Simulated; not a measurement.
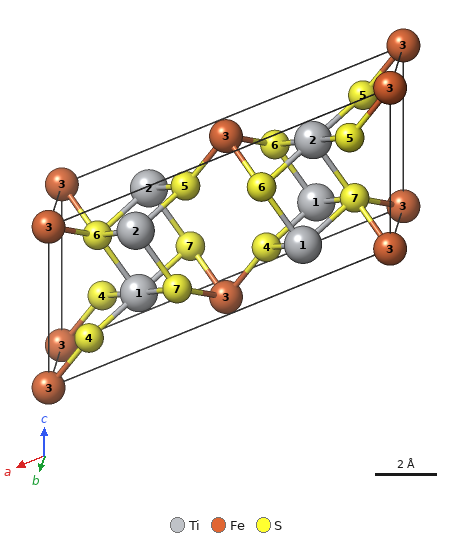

Fig. 1: The structure (ball-and-stick view of the cell 2 times as large as that of the calculation, set on its symmetry axes, seen at an oblique angle; atoms are numbered from 1 in the order of the input). Near neighbours in the crystal (not all of them lie inside the picture): Ti has 6 S at 2.42 to 2.48 Å; Fe has 6 S at 2.34 to 2.42 Å; S has 1 Fe at 2.34 Å and 3 Ti at 2.42 to 2.44 Å; S has 2 Fe at 2.42 Å and 3 Ti at 2.47 to 2.48 Å.

# Run report: Ti2FeS4, single-point calculation

- system: Ti2FeS4 (C2/m, 7 atoms in the cell)
- method: DFT PBE+U, scalar-relativistic, plane waves, PAW, Ueff = 4 eV on Fe d, spin-polarised

The structure derives from a Materials Project entry. Figures and captions count atoms from 1; the log counts them from 0 in places.

### The input
```yaml
crystal:
  lattice:
    - [6.42529, -1.681109, 0.0]
    - [6.42529, 1.681109, 0.0]
    - [-2.670442, 0.0, 5.269907]
  atoms:
    - { symbol: Ti, position: [0.255098, 0.255098, 0.244938], spin: 1.0 }
    - { symbol: Ti, position: [0.744902, 0.744902, 0.755062], spin: 1.0 }
    - { symbol: Fe, position: [0.0, 0.0, 0.0], spin: 4.0 }
    - { symbol: S, position: [0.881369, 0.881369, 0.20649] }
    - { symbol: S, position: [0.118631, 0.118631, 0.79351] }
    - { symbol: S, position: [0.376375, 0.376375, 0.709026] }
    - { symbol: S, position: [0.623625, 0.623625, 0.290974] }
basis:
  ecutwfc: 420
  ecutrho_ratio: 4
kpoints:
  mp_grid: { grid: [6, 6, 4] }
hamiltonian:
  xc: pbe
  hubbard: { sites: [{ species: Fe, l: d, u_eff: 4.0 }] }
  pseudopotentials: { kind: paw, frozen_core: stored }
scf:
  occupations: { method: gaussian, width: 0.05 }
  lower_state_search: "off"
output:
  forces: true
  stress: true
  eigenvalues: true
  populations: true
  hubbard: { sites: [{ species: Fe, l: d }] }
magnetization:
  spin_polarized: true
checkpoint:
  read: start.run
  write: ck
  compress: false
  write_wavefunctions: false
  write_every: 100000
```

Run as:
```bash
dft run input.yaml --threads 8 --pin off --max-ram 22528MiB --backend cpu --events-out ev --progress --plain --runs-dir out
```

### The program's output
```
checkpoint.read: the saved state is not known to keep all of this run's symmetry; the run is made under 2 of its 4 symmetry operations, on 76 k-points of its mesh in the place of 47
Ti: projections on atomic orbitals take those of the free atom [Ne] 3s2 3p6 3d2 4s2, of charge +0.00 (hamiltonian.pseudopotentials.projection_atoms); the dataset's partial waves leave at most 4.1e-7 of an orbital's norm unspanned inside its sphere
Fe: projections on atomic orbitals take those of the free atom [Ne] 3s2 3p6 3d6 4s2, of charge +0.00 (hamiltonian.pseudopotentials.projection_atoms); the dataset's partial waves leave at most 1.1e-6 of an orbital's norm unspanned inside its sphere
S: projections on atomic orbitals take those of the free atom [Ne] 3s2 3p4, of charge +0.00 (hamiltonian.pseudopotentials.projection_atoms); the dataset's partial waves leave at most 1.6e-7 of an orbital's norm unspanned inside its sphere
Engine: dft, aarch64-unknown-linux-gnu
Pseudopotentials: kind: paw
Pseudopotential: Ti, paw, valence charge 12, recommended cutoff 420 eV (normal), Ti.paw
Pseudopotential: Fe, paw, valence charge 16, recommended cutoff 420 eV (normal), Fe.paw
Pseudopotential: S, paw, valence charge 6, recommended cutoff 420 eV (normal), S.paw
Functional definition: PBE
  parameter kappa = 0.804
  parameter beta = 0.06672455060314922
  exchange = pbe_x(kappa = kappa, mu = beta*pi^2/3)
  correlation = pbe_c(beta = beta)
Crystal: 7 atoms, lattice volume = 113.847 Å³
Basis set: ecut = 420 eV, 2235 PW (Γ), exchange–correlation on 90×90×80 points (8 copies of the dense FFT grid, shifted against one another)
Bands: 42, of which v1, the nominal top of the filled ones, is band 32 counted from 1 (31 counted from 0)
Symmetry: 2 space group operations
k-points: 76 of 144
Non-local potential: Ti, projectors of the file, l = 0: 3, l = 1: 2, l = 2: 3, l = 3: 1
Non-local potential: Fe, projectors of the file, l = 0: 3, l = 1: 2, l = 2: 3, l = 3: 1
Non-local potential: S, projectors of the file, l = 0: 2, l = 1: 2, l = 2: 2
PAW form: soft (Blöchl's): semilocal exchange-correlation on the pseudo side does not see the compensation charge
PAW one-centre angular grid: Ti, 590 points (default); XC on 64 Gauss nodes
PAW one-centre angular grid: Fe, 590 points (default); XC on 64 Gauss nodes
PAW one-centre angular grid: S, 110 points (default); XC on 64 Gauss nodes
Initial density: read from a saved state, or passed on in memory by an earlier SCF of this step, an earlier step, the calling program or the single point that the run made first
Stability of the state it starts from, as read at its close in the collinear treatment: could not be told (lowest Ritz value 0.014 of the free energy's curvature over one without interaction, by its minimisation under the symmetry group of the SCF that read it); nothing settles its magnetic order
Starting moments: Σ|m| = 6 μB on 3 of 7 sites; this step starts from the density that it was given
Initial wavefunctions: pseudopotential atomic-orbital guess
Functional: x = pbe(κ = 0.804, μ = 0.2195149727645171), c = pbe(β = 0.06672455060314922)
iter 1 solved again at ethr=3.76e-6 eV; its pass at ethr=3.10e-3 eV (dr2=2.41e-3 eV) is discarded
SCF iter   1: F=—  HF=-13094.057187 eV  |F-HF|=—  |Δ(HF+E_count)|=         —  Δρ=1.11e-3 (↑1.06e-3 ↓1.11e-3)  dr2=2.72e-3  dr2_m=6.01e-4  M=2.895 μB ∫|m|=3.935 μB  β_m=0.30  ethr=3.76e-6  ⟨swp⟩=2.9  Hψ=38293  notcnv=0
preconditioner: auto → Kerker (q_TF=auto, 2.479 Å⁻¹)  [metal: Δε(μ)=0.012 eV  Ē_g=7.536 eV  σ=0.050 eV  W_gap=0.14  n_scr=34 (ndim 8)  ℏωp=22.0 eV  f_vac=0.008  D(μ)=4.02/eV (n_scr^D=38)]
spin=Collinear: Kerker preconditioning applied to the charge; magnetization (m = ρ↑ − ρ↓) channel mixes plain (no charge-response kernel on spin).
SCF iter   2: F=—  HF=-13094.057203 eV  |F-HF|=—  |Δ(HF+E_count)|=   1.57e-5  Δρ=8.50e-4 (↑8.50e-4 ↓6.61e-4)  dr2=6.33e-4  dr2_m=3.90e-4  M=2.889 μB ∫|m|=3.938 μB  β_m=0.52  ethr=3.76e-6  ⟨swp⟩=1.5  Hψ=6530  notcnv=0
SCF iter   3: F=—  HF=-13094.057682 eV  |F-HF|=—  |Δ(HF+E_count)|=   4.80e-4  Δρ=8.29e-4 (↑3.70e-4 ↓8.29e-4)  dr2=1.01e-3  dr2_m=2.49e-4  M=2.875 μB ∫|m|=3.957 μB  β_m=0.55  ethr=9.89e-7  ⟨swp⟩=2.2  Hψ=9858  notcnv=0
SCF iter   4: F=—  HF=-13094.057908 eV  |F-HF|=—  |Δ(HF+E_count)|=   2.26e-4  Δρ=3.59e-4 (↑2.91e-4 ↓3.59e-4)  dr2=5.52e-5  dr2_m=8.55e-5  M=2.861 μB ∫|m|=3.969 μB  β_m=0.69  ethr=9.89e-7  ⟨swp⟩=2.0  Hψ=11122  notcnv=0
SCF iter   5: F=—  HF=-13094.058057 eV  |F-HF|=—  |Δ(HF+E_count)|=   1.49e-4  Δρ=3.89e-4 (↑1.79e-4 ↓3.89e-4)  dr2=1.85e-4  dr2_m=5.91e-5  M=2.851 μB ∫|m|=3.983 μB  β_m=0.69  ethr=8.63e-8  ⟨swp⟩=2.0  Hψ=11271  notcnv=0
SCF iter   6: F=—  HF=-13094.058180 eV  |F-HF|=—  |Δ(HF+E_count)|=   1.23e-4  Δρ=1.31e-4 (↑9.06e-5 ↓1.31e-4)  dr2=1.29e-5  dr2_m=1.03e-5  M=2.829 μB ∫|m|=4.010 μB  β_m=0.84  ethr=8.63e-8  ⟨swp⟩=2.2  Hψ=11327  notcnv=0
SCF iter   7: F=—  HF=-13094.058213 eV  |F-HF|=—  |Δ(HF+E_count)|=   3.30e-5  Δρ=3.34e-5 (↑2.54e-5 ↓3.34e-5)  dr2=6.07e-7  dr2_m=6.68e-7  M=2.818 μB ∫|m|=4.024 μB  β_m=0.92  ethr=2.02e-8  ⟨swp⟩=2.3  Hψ=11340  notcnv=0
SCF iter   8: F=—  HF=-13094.058216 eV  |F-HF|=—  |Δ(HF+E_count)|=   2.29e-6  Δρ=2.45e-5 (↑9.97e-6 ↓2.45e-5)  dr2=1.00e-6  dr2_m=1.30e-7  M=2.815 μB ∫|m|=4.028 μB  β_m=0.96  ethr=9.48e-10  ⟨swp⟩=2.2  Hψ=11331  notcnv=0
SCF iter   9: F=—  HF=-13094.058216 eV  |F-HF|=—  |Δ(HF+E_count)|=   4.66e-7  Δρ=1.25e-5 (↑3.18e-6 ↓1.25e-5)  dr2=2.36e-7  dr2_m=3.25e-8  M=2.814 μB ∫|m|=4.029 μB  β_m=0.98  ethr=9.48e-10  ⟨swp⟩=2.0  Hψ=8829  notcnv=0
SCF iter  10: F=-13094.058216 eV  HF=-13094.058217 eV  |F-HF|=2.47e-8  |Δ(HF+E_count)|=   2.98e-7  Δρ=6.21e-6 (↑4.39e-6 ↓6.21e-6)  dr2=5.46e-8  dr2_m=9.75e-9  M=2.814 μB ∫|m|=4.029 μB  ethr=1.56e-10  ⟨swp⟩=4.7  Hψ=23023  notcnv=0
SCF 1 converged in 10 iterations: F = -13094.058216 eV  dr2 = 5.46e-8
  greatest PAW one-centre occupation: 1.004 electrons in one spin orbital (limit 2), on the Fe atom at site 2 (counted from 0), in its partial waves of l = 1
```

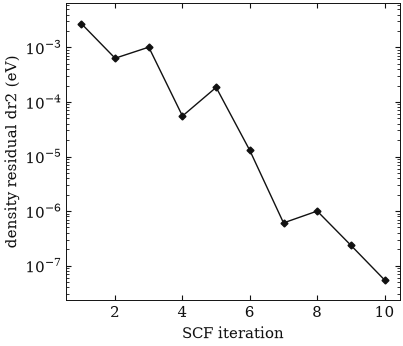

Fig. 2: Convergence of the self-consistent field: density residual dr2 against the SCF iteration. The residual comes down, with one marked jump up, by a factor of about 3, at step 5.

```
SCF converged after 10 iterations
Magnetization: 2.8138 μB (33.4069 up, 30.5931 down)
Absolute magnetization: 4.0308 μB (∫|ρ↑−ρ↓|, with the PAW one-centre terms)
Spin contamination: 0.7251 ħ² per cell (⟨S²⟩ above its minimum at these occupations)
Per-site moments (μB) at R_I (Å): [(-0.19384689887637666, 0.9971875487723114), (-0.19384689887637685, 0.997187548772312), (3.061175646016609, 0.9668255273661766), (0.018255214585418164, 0.9668255273661771), (0.018255214585417887, 0.9668255273661766), (0.03359270615834612, 0.9965264366019521), (0.03359270615834607, 0.9965264366019522)]
Free energy (F): -13094.058216 eV
Harris-Foulkes:  -13094.058217 eV  (|F-HF|=2.47e-8)
Internal energy: -13094.052732 eV  (E = F + TS)
E sigma→0 (E₀):  -13094.055474 eV
Entropy (-TS):   -0.005485 eV (-0.784 meV/atom)
Fermi energy:    11.169311 eV
--- Per-component energies (eV) ---
  E_band       = -652.186713
  E_kinetic    = 1326.187256
  E_local      = -5709.315253  (includes V_loc(G=0)·N_el)
  E_nonlocal   = 355.929673
  E_hartree    = 2400.006767
  E_xc         = -704.362418
  E_vxc        = -749.760379  (∫ρ·V_xc dr)
  E_hubbard    = 1.452386  (on-site DFT+U / exact-exchange correction)
  E_vhub       = -10.232857  (the Hubbard potential's part of the band-sum identity)
  E_paw        = -5866.369804  (= ΣΔE_a)
  E_vpaw       = -664.995473  (= ΣTr[D̂ρ^β])
  E_aug_tail   = 0.001130  (compensation charges beyond the density's cutoff)
  E_ewald      = -4897.582467
  E_smearing   = -0.005485  (= −TS)
  E_closure    = 0.000000  (closes the sum)
  Σ components = -13094.058216   (vs F -13094.058216, Δ=0.00e0)
--- Forces (eV/Å), atoms counted from 1 ---
  atom   1  Ti     0.13355149    -0.00021552    -0.17048436
  atom   2  Ti    -0.13355149     0.00021552     0.17048436
  atom   3  Fe     0.00000000     0.00000000     0.00000000
  atom   4  S     -0.68114771     0.00021414     0.24814929
  atom   5  S      0.68114771    -0.00021414    -0.24814929
  atom   6  S     -0.45386269    -0.00047591    -0.61935211
  atom   7  S      0.45386269     0.00047591     0.61935211
  max |Σ_I F_I| component: 0.00e0 eV/Å
--- Stress (GPa, compression-positive) ---
        5.797034      -0.000430       0.262888
       -0.000450       5.937364       0.001446
        0.262737       0.001415       4.655804
  P = ⅓ Tr σ = 5.4634 GPa (54.634 kbar)
--- Band table (eV; the first three rows and the last of 152) ---
  k-point 0 ↑: bands = ["-78.0445", "-46.3794", "-46.3655", "-44.9389", "-43.7896", "-43.6050", "-22.7880", "-22.6623", "-22.6465", "-22.6301", "-22.5564", "-22.5279", "-3.9280", "-2.3306", "-2.0060", "-1.9272", "3.6798", "4.5170", "4.6910", "4.9360", "5.2244", "5.6106", "6.7628", "6.9480", "7.0010", "7.5427", "8.1918", "8.4023", "9.7581", "9.7961", "9.8686", "10.0402", "10.1716", "10.4290", "11.6203", "11.6257", "11.8614", "12.6418", "13.0576", "13.6646", "14.0268", "14.0443"]
  k-point 1 ↑: bands = ["-78.0445", "-46.3777", "-46.3672", "-44.9389", "-43.7896", "-43.6050", "-22.7690", "-22.6659", "-22.6582", "-22.6341", "-22.5526", "-22.5317", "-3.7090", "-2.5361", "-2.0929", "-2.0293", "4.0490", "4.5395", "4.9425", "5.0041", "5.3755", "5.6855", "6.5157", "6.9384", "7.1565", "7.5970", "7.7521", "8.4354", "8.9407", "9.3601", "9.5478", "10.1677", "10.3296", "10.5798", "11.6781", "11.9025", "12.1493", "12.6047", "12.9879", "13.5864", "13.6234", "13.9287"]
  k-point 2 ↑: bands = ["-78.0445", "-46.3751", "-46.3699", "-44.9389", "-43.7896", "-43.6050", "-22.7354", "-22.6999", "-22.6519", "-22.6405", "-22.5461", "-22.5384", "-3.2691", "-2.9788", "-2.1940", "-2.1001", "4.4625", "4.7583", "4.9492", "5.2891", "5.4275", "5.9844", "6.3818", "6.9074", "6.9295", "7.4324", "7.6465", "7.7988", "8.4822", "9.3534", "9.3916", "10.0653", "10.4736", "10.7969", "11.5457", "12.3657", "12.3833", "12.6692", "12.9476", "13.2175", "13.5598", "13.5805"]
  k-point 75 ↓: bands = ["-74.4196", "-46.5881", "-46.5829", "-40.8602", "-40.4383", "-40.4224", "-22.9072", "-22.8702", "-22.8395", "-22.8301", "-22.8279", "-22.8205", "-3.2456", "-2.6992", "-2.3060", "-2.0532", "4.8622", "5.9929", "6.2876", "6.6219", "7.2200", "7.2411", "7.4909", "7.9681", "8.1552", "8.1990", "8.2360", "8.7344", "9.7554", "10.2557", "11.0449", "11.3168", "11.6066", "11.9295", "12.0149", "12.6718", "12.9958", "13.2687", "13.5512", "13.9340", "14.1570", "14.5160"]
Occupation matrices written to [file]
--- Löwdin populations: 7 sites ---
  site symbol       q [e]    m [muB]
     0     Ti     11.3674    -0.2760
     1     Ti     11.3674    -0.2760
     2     Fe     15.1631     3.1625
     3      S      6.3575     0.0439
     4      S      6.3575     0.0439
     5      S      6.4583     0.0661
     6      S      6.4583     0.0661
  spilling = 0.007351 (of n_electrons = 64.000000)
--- Occupation matrices: 1 shell (run DFT+U table (all-electron-ortho-atomic); ε = 1.48e-2) ---
  Fe2 d_3D: site group C2h (2/m)
  Fe2 d_3D up     Tr n = 4.8752  λ = 0.952 0.971 0.978 0.983 0.992  [xz 0.49 (Eg 1.00) Ag(1.00) | 4× xy 0.25 (T2g 0.75) Ag(0.50)]
  Fe2 d_3D dn     Tr n = 1.6937  λ = 0.050 0.165 0.184 0.341 0.953  [z2 0.87 (T2g 0.99) Ag(1.00) | x2-y2 0.64 (Eg 0.93) Ag(1.00) | yz 0.75 (Eg 1.00) Bg(1.00) | xz 0.73 (T2g 0.94) Ag(1.00) | xy 0.75 (T2g 1.00) Bg(1.00)]
  Tr n, λ and their labels are of the run-group-symmetrised matrices; stabiliser: 2 of 8 elements of G0×{1,Θ} (closed), max defect 1.1e-15 at τ = 3.1e-3
```

### File populations.tsv
```
# site	symbol	l	j	q_up	q_dn
# orbitals = lowdin
# n_electrons = 64.000000
# spilling = 0.007351
# projection_atom_Ti: [Ne] 3s2 3p6 3d2 4s2
# projection_atom_Fe: [Ne] 3s2 3p6 3d6 4s2
# projection_atom_S: [Ne] 3s2 3p4
0	Ti	0_3S	-	0.973000	0.972679
0	Ti	0_4S	-	0.272159	0.274052
0	Ti	1_3P	-	2.998131	2.997885
0	Ti	2_3D	-	1.302421	1.577091
1	Ti	0_3S	-	0.973000	0.972679
1	Ti	0_4S	-	0.272159	0.274052
1	Ti	1_3P	-	2.998131	2.997885
1	Ti	2_3D	-	1.302421	1.577091
2	Fe	0_3S	-	0.994346	0.994901
2	Fe	0_4S	-	0.283551	0.259566
2	Fe	1_3P	-	2.998797	2.998586
2	Fe	2_3D	-	4.886126	1.747256
3	S	0_3S	-	0.882981	0.871287
3	S	1_3P	-	2.317730	2.285497
4	S	0_3S	-	0.882981	0.871287
4	S	1_3P	-	2.317730	2.285497
5	S	0_3S	-	0.883794	0.865215
5	S	1_3P	-	2.378379	2.330890
6	S	0_3S	-	0.883794	0.865215
6	S	1_3P	-	2.378379	2.330890
```

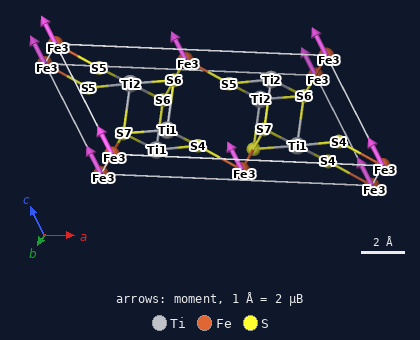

Fig. 3: Magnetic moments of the sites as pink arrows (ball-and-stick view of the cell 2 times as large as that of the calculation, set on its symmetry axes, seen at an oblique angle; atoms are numbered from 1 in the order of the input); small moments hardly show. The run is collinear, so the axis drawn is arbitrary. Site moments: Fe3 (3.06 μB); Ti1, Ti2 (−0.19 μB). They are counted near the atoms and needn't add up to the moment of the cell.

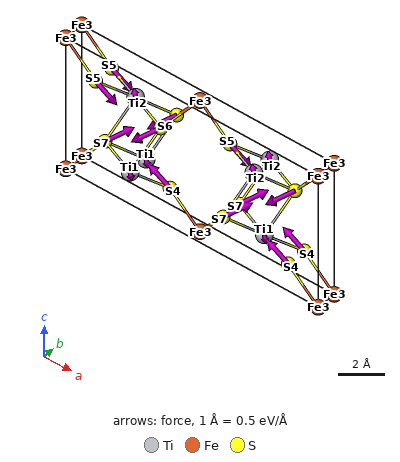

Fig. 4: Forces on the atoms as pink arrows (ball-and-stick view of the cell 2 times as large as that of the calculation, set on its symmetry axes, seen slightly off an axis; atoms are numbered from 1 in the order of the input). The largest act on S6, S7 (0.77 eV/Å); S4, S5 (0.72 eV/Å). The geometry is not a stationary point of this energy.

### Results in brief

- outcome: converged
- space group (tolerance 0.01 Å): C2/m (12)
- electrons treated: 64
- free energy: −13094.0582 eV
- Fermi energy: 11.169 eV
- gap on the k-point mesh: none (metallic)
- net moment of the cell: 2.81 μB
- integrated absolute moment: 4.03 μB
- pressure: 5.46 GPa
- largest force (length of the vector), held atoms and coordinates included: 0.768 eV/Å
- hardware: 8 threads of Arm Neoverse V2, 24 GiB of memory available, shared host
- wall time: 7.7 s (CPU time 57 s)
- peak memory: 1.2 GiB

The cell is under a pressure of 5.5 GPa at this level, so it is not at its equilibrium volume.
